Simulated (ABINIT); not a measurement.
## CoO: single-point calculation (part 1 of 2)

- system: CoO (2 atoms in the cell)
- method: Kohn-Sham DFT of a periodic cell, PBEsol, JTH PAW PBE v2.0, spin-polarised (ABINIT 10.8.3)

The structure derives from a Materials Project entry.

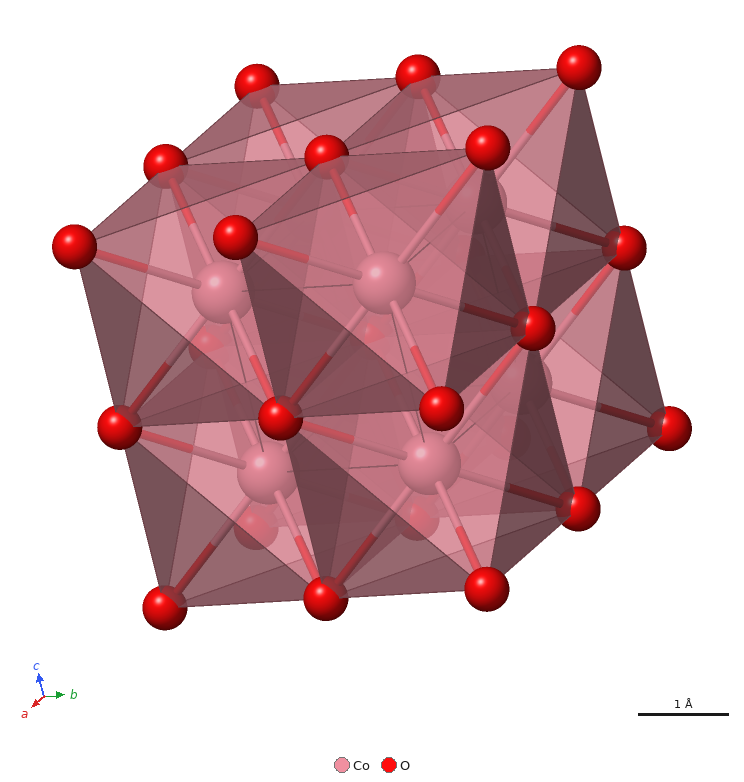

Figure 1. The structure as given in the input (polyhedral view of the cell of the calculation, seen slightly off an axis; polyhedra are completed across the faces of the cell). An atom can appear more than once, as a periodic image.

### The input
```
pp_dirpath "./"
pseudos "Co.GGA_PBE-JTH.xml, O.GGA_PBE-JTH.xml"

acell 3*1.0 Angstrom
rprim
     1.5054695445     0.8691832468     2.4399269062
    -1.5054695445     0.8691832468     2.4399269062
     0.0000000000    -1.7383664936     2.4399269062
ntypat 2
znucl 27 8
natom 2
typat 1 2
xred
     0.0000000000     0.0000000000     0.0000000000
     0.5000000000     0.5000000000     0.5000000000

ecut 26.0
pawecutdg 48.0
pawxcdev 0

kptopt 1
ngkpt 11 11 11
nshiftk 1
shiftk 0.0 0.0 0.0

ixc -116133

nband 16
occopt 3
tsmear 0.00183747

nsppol 2
spinat
     0.0000000000     0.0000000000     5.0000000000
     0.0000000000     0.0000000000     0.0000000000

nstep 100
tolvrs 1.0e-9

iomode 3
prtwf 0
prtden 0
prteig 0
prtebands 0
```

Launch command:
```bash
abinit run.abi > log 2>&1
```

### What the program printed
```
.Version 10.8.3 of ABINIT
 Symmetries : space group R-3 m (#166); Bravais hR (rhombohedral)
================================================================================
 Values of the parameters that define the memory need of the present run
     intxc =       0    ionmov =       0      iscf =      17    lmnmax =      18
     lnmax =       6     mgfft =      27  mpssoang =       3    mqgrid =    3001
     natom =       2  nloc_mem =       2    nspden =       2   nspinor =       1
    nsppol =       2      nsym =      12    n1xccc =       1    ntypat =       2
    occopt =       3   xclevel =       2
       mpw =         843          nfft =       19683          nkpt =         146
 PAW method is used; the additional fine FFT grid is defined by:
   mgfftf=        36    nfftf =     46656
================================================================================
================================================================================

--------------------------------------------------------------------------------
------------- Echo of variables that govern the present computation ------------
--------------------------------------------------------------------------------
 -outvars: echo values of preprocessed input variables --------
            acell      1.8897261259E+00  1.8897261259E+00  1.8897261259E+00 Bohr
              amu      5.89332000E+01  1.59994000E+01
             ecut      2.60000000E+01 Hartree
                       outvar_i_n : Printing only first  50 k-points.
              ixc     -116133
                       outvar_i_n : Printing only first  50 k-points.
         kptrlatt       11    0    0      0   11    0      0    0   11
          kptrlen      6.22748493E+01
            natom           2
            nband          16
            ngfft          27      27      27
          ngfftdg          36      36      36
             nkpt         146
           nspden           2
           nsppol           2
            nstep         100
             nsym          12
           ntypat           2
                       prtocc : prtvol=0, do not print more k-points.
                       1.000000  1.000000  1.000000  1.000000  1.000000  1.000000
                       1.000000  1.000000  1.000000  1.000000  1.000000  1.000000
                       0.000000  0.000000  0.000000  0.000000
                       1.000000  1.000000  1.000000  1.000000  1.000000  1.000000
                       1.000000  1.000000  1.000000  1.000000  1.000000  1.000000
                       0.000000  0.000000  0.000000  0.000000
                       1.000000  1.000000  1.000000  1.000000  1.000000  1.000000
                       1.000000  1.000000  1.000000  1.000000  1.000000  1.000000
                       0.000000  0.000000  0.000000  0.000000
                       1.000000  1.000000  1.000000  1.000000  1.000000  1.000000
                       1.000000  1.000000  1.000000  1.000000  1.000000  1.000000
                       0.000000  0.000000  0.000000  0.000000
                       1.000000  1.000000  1.000000  1.000000  1.000000  1.000000
                       1.000000  1.000000  1.000000  1.000000  1.000000  1.000000
                       0.000000  0.000000  0.000000  0.000000
                       1.000000  1.000000  1.000000  1.000000  1.000000  1.000000
                       1.000000  1.000000  1.000000  1.000000  1.000000  1.000000
                       0.000000  0.000000  0.000000  0.000000
                       1.000000  1.000000  1.000000  1.000000  1.000000  1.000000
                       1.000000  1.000000  1.000000  1.000000  1.000000  1.000000
                       0.000000  0.000000  0.000000  0.000000
                       1.000000  1.000000  1.000000  1.000000  1.000000  1.000000
                       1.000000  1.000000  1.000000  1.000000  1.000000  1.000000
                       0.000000  0.000000  0.000000  0.000000
                       1.000000  1.000000  1.000000  1.000000  1.000000  1.000000
                       1.000000  1.000000  1.000000  1.000000  1.000000  1.000000
                       0.000000  0.000000  0.000000  0.000000
                       1.000000  1.000000  1.000000  1.000000  1.000000  1.000000
                       1.000000  1.000000  1.000000  1.000000  1.000000  1.000000
                       0.000000  0.000000  0.000000  0.000000
                       1.000000  1.000000  1.000000  1.000000  1.000000  1.000000
                       1.000000  1.000000  1.000000  1.000000  1.000000  1.000000
                       0.000000  0.000000  0.000000  0.000000
                       1.000000  1.000000  1.000000  1.000000  1.000000  1.000000
                       1.000000  1.000000  1.000000  1.000000  1.000000  1.000000
                       0.000000  0.000000  0.000000  0.000000
                       1.000000  1.000000  1.000000  1.000000  1.000000  1.000000
                       1.000000  1.000000  1.000000  1.000000  1.000000  1.000000
                       0.000000  0.000000  0.000000  0.000000
                       1.000000  1.000000  1.000000  1.000000  1.000000  1.000000
                       1.000000  1.000000  1.000000  1.000000  1.000000  1.000000
                       0.000000  0.000000  0.000000  0.000000
                       1.000000  1.000000  1.000000  1.000000  1.000000  1.000000
                       1.000000  1.000000  1.000000  1.000000  1.000000  1.000000
                       0.000000  0.000000  0.000000  0.000000
                       1.000000  1.000000  1.000000  1.000000  1.000000  1.000000
                       1.000000  1.000000  1.000000  1.000000  1.000000  1.000000
                       0.000000  0.000000  0.000000  0.000000
                       1.000000  1.000000  1.000000  1.000000  1.000000  1.000000
                       1.000000  1.000000  1.000000  1.000000  1.000000  1.000000
                       0.000000  0.000000  0.000000  0.000000
                       1.000000  1.000000  1.000000  1.000000  1.000000  1.000000
                       1.000000  1.000000  1.000000  1.000000  1.000000  1.000000
                       0.000000  0.000000  0.000000  0.000000
                       1.000000  1.000000  1.000000  1.000000  1.000000  1.000000
                       1.000000  1.000000  1.000000  1.000000  1.000000  1.000000
                       0.000000  0.000000  0.000000  0.000000
                       1.000000  1.000000  1.000000  1.000000  1.000000  1.000000
                       1.000000  1.000000  1.000000  1.000000  1.000000  1.000000
                       0.000000  0.000000  0.000000  0.000000
                       1.000000  1.000000  1.000000  1.000000  1.000000  1.000000
                       1.000000  1.000000  1.000000  1.000000  1.000000  1.000000
                       0.000000  0.000000  0.000000  0.000000
                       1.000000  1.000000  1.000000  1.000000  1.000000  1.000000
                       1.000000  1.000000  1.000000  1.000000  1.000000  1.000000
                       0.000000  0.000000  0.000000  0.000000
                       1.000000  1.000000  1.000000  1.000000  1.000000  1.000000
                       1.000000  1.000000  1.000000  1.000000  1.000000  1.000000
                       0.000000  0.000000  0.000000  0.000000
                       1.000000  1.000000  1.000000  1.000000  1.000000  1.000000
                       1.000000  1.000000  1.000000  1.000000  1.000000  1.000000
                       0.000000  0.000000  0.000000  0.000000
                       1.000000  1.000000  1.000000  1.000000  1.000000  1.000000
                       1.000000  1.000000  1.000000  1.000000  1.000000  1.000000
                       0.000000  0.000000  0.000000  0.000000
                       1.000000  1.000000  1.000000  1.000000  1.000000  1.000000
                       1.000000  1.000000  1.000000  1.000000  1.000000  1.000000
                       0.000000  0.000000  0.000000  0.000000
                       1.000000  1.000000  1.000000  1.000000  1.000000  1.000000
                       1.000000  1.000000  1.000000  1.000000  1.000000  1.000000
                       0.000000  0.000000  0.000000  0.000000
                       1.000000  1.000000  1.000000  1.000000  1.000000  1.000000
                       1.000000  1.000000  1.000000  1.000000  1.000000  1.000000
                       0.000000  0.000000  0.000000  0.000000
                       1.000000  1.000000  1.000000  1.000000  1.000000  1.000000
                       1.000000  1.000000  1.000000  1.000000  1.000000  1.000000
                       0.000000  0.000000  0.000000  0.000000
                       1.000000  1.000000  1.000000  1.000000  1.000000  1.000000
                       1.000000  1.000000  1.000000  1.000000  1.000000  1.000000
                       0.000000  0.000000  0.000000  0.000000
                       1.000000  1.000000  1.000000  1.000000  1.000000  1.000000
                       1.000000  1.000000  1.000000  1.000000  1.000000  1.000000
                       0.000000  0.000000  0.000000  0.000000
                       1.000000  1.000000  1.000000  1.000000  1.000000  1.000000
                       1.000000  1.000000  1.000000  1.000000  1.000000  1.000000
                       0.000000  0.000000  0.000000  0.000000
                       1.000000  1.000000  1.000000  1.000000  1.000000  1.000000
                       1.000000  1.000000  1.000000  1.000000  1.000000  1.000000
                       0.000000  0.000000  0.000000  0.000000
                       1.000000  1.000000  1.000000  1.000000  1.000000  1.000000
                       1.000000  1.000000  1.000000  1.000000  1.000000  1.000000
                       0.000000  0.000000  0.000000  0.000000
                       1.000000  1.000000  1.000000  1.000000  1.000000  1.000000
                       1.000000  1.000000  1.000000  1.000000  1.000000  1.000000
                       0.000000  0.000000  0.000000  0.000000
                       1.000000  1.000000  1.000000  1.000000  1.000000  1.000000
                       1.000000  1.000000  1.000000  1.000000  1.000000  1.000000
                       0.000000  0.000000  0.000000  0.000000
                       1.000000  1.000000  1.000000  1.000000  1.000000  1.000000
                       1.000000  1.000000  1.000000  1.000000  1.000000  1.000000
                       0.000000  0.000000  0.000000  0.000000
                       1.000000  1.000000  1.000000  1.000000  1.000000  1.000000
                       1.000000  1.000000  1.000000  1.000000  1.000000  1.000000
                       0.000000  0.000000  0.000000  0.000000
                       1.000000  1.000000  1.000000  1.000000  1.000000  1.000000
                       1.000000  1.000000  1.000000  1.000000  1.000000  1.000000
                       0.000000  0.000000  0.000000  0.000000
                       1.000000  1.000000  1.000000  1.000000  1.000000  1.000000
                       1.000000  1.000000  1.000000  1.000000  1.000000  1.000000
                       0.000000  0.000000  0.000000  0.000000
                       1.000000  1.000000  1.000000  1.000000  1.000000  1.000000
                       1.000000  1.000000  1.000000  1.000000  1.000000  1.000000
                       0.000000  0.000000  0.000000  0.000000
                       1.000000  1.000000  1.000000  1.000000  1.000000  1.000000
                       1.000000  1.000000  1.000000  1.000000  1.000000  1.000000
                       0.000000  0.000000  0.000000  0.000000
                       1.000000  1.000000  1.000000  1.000000  1.000000  1.000000
                       1.000000  1.000000  1.000000  1.000000  1.000000  1.000000
                       0.000000  0.000000  0.000000  0.000000
                       1.000000  1.000000  1.000000  1.000000  1.000000  1.000000
                       1.000000  1.000000  1.000000  1.000000  1.000000  1.000000
                       0.000000  0.000000  0.000000  0.000000
                       1.000000  1.000000  1.000000  1.000000  1.000000  1.000000
                       1.000000  1.000000  1.000000  1.000000  1.000000  1.000000
                       0.000000  0.000000  0.000000  0.000000
                       1.000000  1.000000  1.000000  1.000000  1.000000  1.000000
                       1.000000  1.000000  1.000000  1.000000  1.000000  1.000000
                       0.000000  0.000000  0.000000  0.000000
                       1.000000  1.000000  1.000000  1.000000  1.000000  1.000000
                       1.000000  1.000000  1.000000  1.000000  1.000000  1.000000
                       0.000000  0.000000  0.000000  0.000000
                       1.000000  1.000000  1.000000  1.000000  1.000000  1.000000
                       1.000000  1.000000  1.000000  1.000000  1.000000  1.000000
                       0.000000  0.000000  0.000000  0.000000
                       1.000000  1.000000  1.000000  1.000000  1.000000  1.000000
                       1.000000  1.000000  1.000000  1.000000  1.000000  1.000000
                       0.000000  0.000000  0.000000  0.000000
                       1.000000  1.000000  1.000000  1.000000  1.000000  1.000000
                       1.000000  1.000000  1.000000  1.000000  1.000000  1.000000
                       0.000000  0.000000  0.000000  0.000000
                       prtocc : prtvol=0, do not print more k-points.
           occopt           3
        pawecutdg      4.80000000E+01 Hartree
         pawxcdev           0
           prtden           0
        prtebands           0
           prteig           0
            prtwf           0
            rprim      1.5054695445E+00  8.6918324680E-01  2.4399269062E+00
```
